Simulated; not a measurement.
# F_i (6-fold void) in CsCaF3 (Pm-3m), charge +1, part 3 of 3

How does the lattice of CsCaF3 (Pm-3m) respond to F_i (6-fold void) at charge +1, and which states lie at the filling edge? The model is a cell of 60 host atoms with 1 F put in.

Plane-wave PAW DFT, PBEsol; relaxation and single points of a defect supercell at fixed charge in a uniform background.

So far. Step 3 (Relaxing the atoms): Among the atoms that came to bonding distance: F39–F61 1.70 Å (from 2.25); F42–F61 1.80 Å (from 2.25). Step 4 (Single point on the relaxed structure): Under PBEsol at a 2×2×2 shifted mesh the largest force component on this structure is 0.02 eV/Å.

### 4. Single point on the relaxed structure (continued)

Level of this step: plane-wave PAW DFT, PBEsol; single point of a charged defect supercell on the structure relaxed with PBEsol.

States next to the filling edge at the first k-point, on the run's own zero (eigenstates.tsv). The participation number counts the atoms that a state is spread over, of 61; bands count from 0.

```
spin  band  energy (eV)  occupation  participation  largest share on  share
both   237        2.751        2.00           26.6               F26   0.07
both   238        2.756        2.00           20.4               F10   0.13
both   239        2.774        2.00           19.0               F29   0.09
both   240        2.779        2.00           10.0               F14   0.21
both   241        2.795        2.00           18.5               F28   0.09
both   242        2.808        2.00           13.8               F10   0.18
both   243        3.303        0.00            3.3               F61   0.39
both   244       10.583        0.00           55.0               F40   0.03
both   245       11.034        0.00           50.9               F37   0.04
both   246       11.306        0.00           41.0              Cs32   0.06
both   247       11.366        0.00           50.9               F39   0.03
```

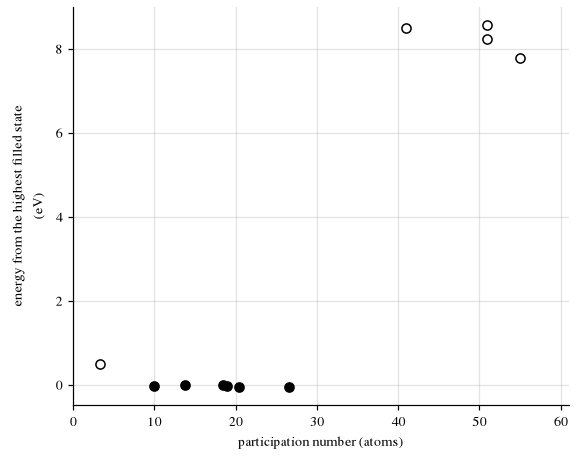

States next to the filling edge at the first k-point: energy against spread. Filled marks are occupied, open marks empty.

Under PBEsol at the first k-point of a 2×2×2 shifted mesh, the highest filled state is spread over 14 of 61 atoms, and the lowest empty one, 0.49 eV above it, is spread over 3 of 61 atoms.

Löwdin populations of the atoms near the centre, and their excess over far atoms of the same element, which can also hold differences between inequivalent host sites (the log counts sites from 0):

```
atom  distance from the centre (Å)  electrons  excess
 F61                          1.35      7.133  -0.631
 F42                          2.16      7.405  -0.359
 F38                          2.23      7.765   0.001
 F41                          2.24      7.765   0.001
Cs33                          2.45      8.110   0.004
Cs48                          2.46      8.110   0.004
 F39                          2.55      7.302  -0.463
Ca35                          3.14      8.256  -0.003
```

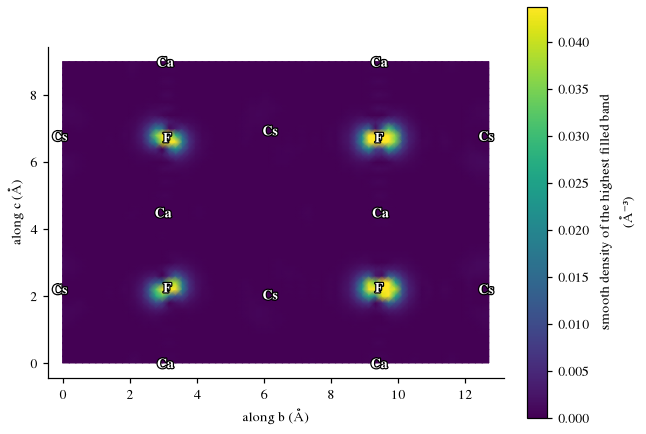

Smooth density of the highest filled band in the bc plane at fractional x = 0.667, through the centre, with atoms of Cs and Ca and F within 0.45 Å of it.

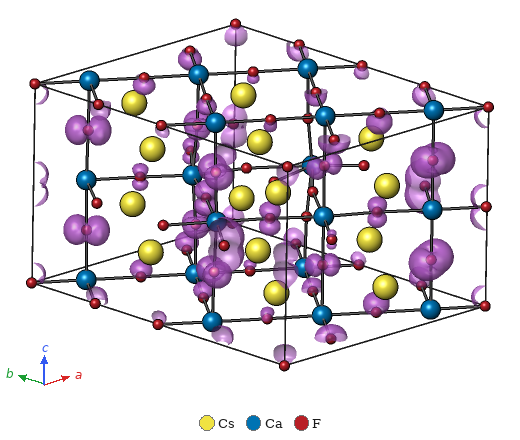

Surface of smooth density of the highest filled band = 0.012 Å⁻³, which holds about 70 % of the integral of its size.

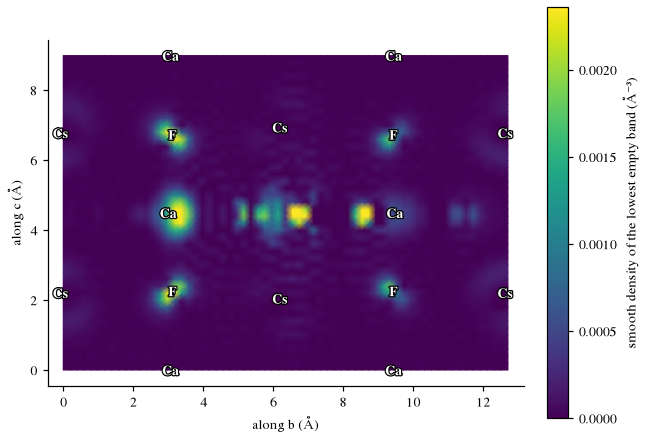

Smooth density of the lowest empty band in the bc plane at fractional x = 0.667, through the centre, with atoms of Cs and Ca and F within 0.45 Å of it.

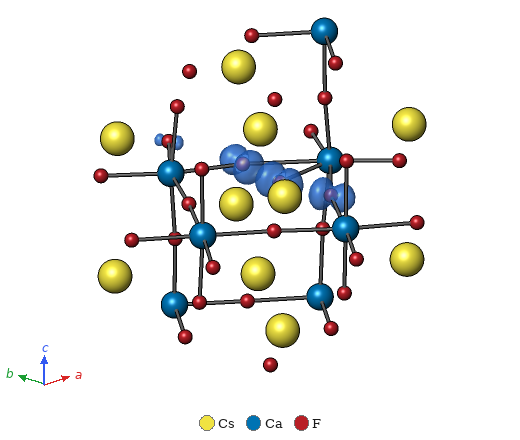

Surface of smooth density of the lowest empty band = 0.15 Å⁻³, which holds about 70 % of the integral of its size. Atoms within 5.5 Å of the centre are drawn.

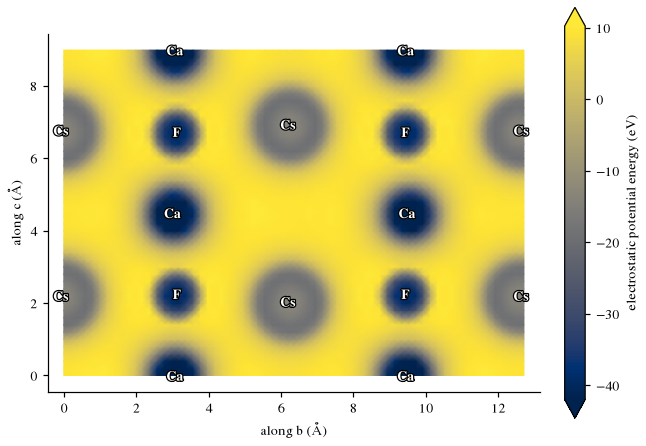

Electrostatic potential energy in the bc plane at fractional x = 0.667, through the centre, with atoms of Cs and Ca and F within 0.45 Å of it. With pseudopotentials it is smooth inside the atoms' cores, unlike the true potential.

From the caveats of place-levels on the PBEsol run of this state at a 2×2×2 shifted mesh, each cut to its opening words:

- charge +1: its alignment with the host at atomic sites is doubtful: the mean over the far sites moves by -0.0562 eV from their farther parts to their nearer, more than [...]
- charge +1: its displacements don't fall off away from the defect: farther atoms stand 0.029 Å off the host's places

### 5. Outcome

```
charge                                                                 : +1
total moment                                                           : none, the run has no spin polarisation
energy gained in the first finished relaxation of this state as set up : 2.02 eV, from the start as set up
largest displacement from the places given at the start                : 1.34 Å
neighbours of F61                                                      : F 1.70, F 1.80, Ca 2.22, Cs 2.87, Cs 2.87, F 2.94, F 2.94 Å
highest filled state at the first k-point                              : spread over 14 of 61 atoms
lowest empty state at the first k-point                                : 0.49 eV above it, spread over 3 of 61 atoms
```

In words: At charge +1 the cell relaxes by 2.02 eV from its start (a figure that depends in part on that start) in its first finished relaxation; after the last one (PBEsol) atoms stand up to 1.34 Å from the places given at the start; at the first k-point the highest filled state is spread over 14 of 61 atoms and the lowest empty one lies 0.49 eV above it. place-levels (PBEsol) holds charge +1 at 0 μB (lowest) and 2 μB (0.30 eV over the lowest), and puts (+1/0) at -0.23 eV above the valence top, with a gap of 7.10 eV. The energy fell by 2.018 eV from the randomly displaced start; against the sites as typed, F61 ends farthest off, by 1.34 Å, once the mean shift is taken out. F61 ends 1.35 Å from where it was put, so the defect's name tells the start alone. Against a neutral run at the same places, place-levels reads the difference in charge as narrow (2.00 Å where it is widest against the cell, wide from 2.09 Å); the carrier so read can be that of either run. Fixed occupations did not converge here, and a width of 0.01 eV did. Keep in mind: the images are only 9.0 Å apart; PBEsol makes the gap too small and tends to spread out bound carriers; spin–orbit coupling, which can matter with heavy atoms, is left out.

Measured cost of this study's runs, whether or not they are used above, on shared hosts:

| run | level | formula | atoms | charge | k-mesh | cutoff | hardware | runs | wall time |
| --- | --- | --- | --- | --- | --- | --- | --- | --- | --- |
| relaxation of atoms | PBEsol | Cs12Ca12F37 | 61 | -1 to +1 | 1×1×1 | 420 eV | 4 threads of Arm Neoverse V2 | 2 | 1.8 to 5.6 min each |
| relaxation of atoms | PBEsol, spin-polarised | Cs12Ca12F37 | 61 | 0 to +1 | 1×1×1 | 420 eV | 4 threads of Arm Neoverse V2 | 2 | 6.3 to 7 min each |
| write-host-input (post-processing) | PBEsol | CsCaF3 | 5 | 0 | – | – | 4 threads of Arm Neoverse V2 | 2 | 0.56 to 0.57 s each |
| SCF | PBEsol | CsCaF3 | 15 | 0 | 1×2×2 to 2×4×4 | 420 eV | 4 threads of Arm Neoverse V2 | 2 | 2.6 to 4.4 s each |
| SCF and bands | PBEsol | CsCaF3 | 5 | 0 | 6×6×6 | 420 eV | 4 threads of Arm Neoverse V2 | 2 | 1.8 s each |
| SCF, from a saved state | PBEsol | Cs12Ca12F37 | 61 | -1 to +1 | 2×2×2 | 420 eV | 4 threads of Arm Neoverse V2 | 2 | 86 s each |
| SCF, from a saved state | PBEsol, spin-polarised | Cs12Ca12F37 | 61 | 0 | 2×2×2 | 420 eV | 4 threads of Arm Neoverse V2 | 3 | 5.1 to 5.5 min each |
| SCF and fields at the nuclei, from a saved state | PBEsol, spin-polarised | Cs12Ca12F37 | 61 | 0 to +1 | 2×2×2 | 420 eV | 4 threads of Arm Neoverse V2 | 2 | 3 to 4.1 min each |
| place-levels (post-processing) | PBEsol | Cs12Ca12F37 | 61 | 0 | – | – | 4 threads of Arm Neoverse V2 | 1 | 0.37 s |
| cell relaxation | PBEsol | CsCaF3 | 5 | 0 | 6×6×6 | 420 eV | 4 threads of Intel Xeon 6975P-C (Granite Rapids) | 1 | 3 s |
| DFPT phonons | PBEsol | CsCaF3 | 5 | 0 | 5×5×5 | 420 eV | 4 threads of Intel Xeon 6975P-C (Granite Rapids) | 1 | 8.5 s |
| SCF | PBEsol | CsCaF3 | 5 to 60 | 0 | 1×1×1 to 6×6×6 | 420 eV | 4 threads of Intel Xeon 6975P-C (Granite Rapids) | 2 | 0.62 to 4.7 s each |
| relaxation of atoms | PBEsol | CsCaF3 | 60 | 0 | 1×1×1 | 420 eV | 4 threads of Arm Neoverse N1 | 1 | 2.4 min |
| relaxation of atoms | PBEsol | F | 2 | 0 | 1×1×1 | 420 eV | 1 thread of Arm Neoverse V2 | 1 | 45 s |
| cell relaxation | PBEsol | Ca; Cs | 1 | 0 | 9×9×9 to 12×12×12 | 420 eV | 1 thread of Arm Neoverse V2 | 2 | 5.3 to 9 s each |

Each time is that of one step. Some steps read the files of earlier runs, which need not all be listed here.

[Logs are printed without paths, hosts, clocks, repeated set-up lines and the standing remarks that a program may print on its own settings, such as how far it seeks lower states.]

[Hosts, paths, dates, database ids (printed as entryN), source tags and the programs' standing remarks are cut or masked in the printed files.]

[A defect's name tells the site on which it was built; relaxed atoms can leave that site.]

[For some hosts the program warned that the k-mesh of the response run may be too coarse for force constants and the static dielectric constant; such warnings are not shown here.]
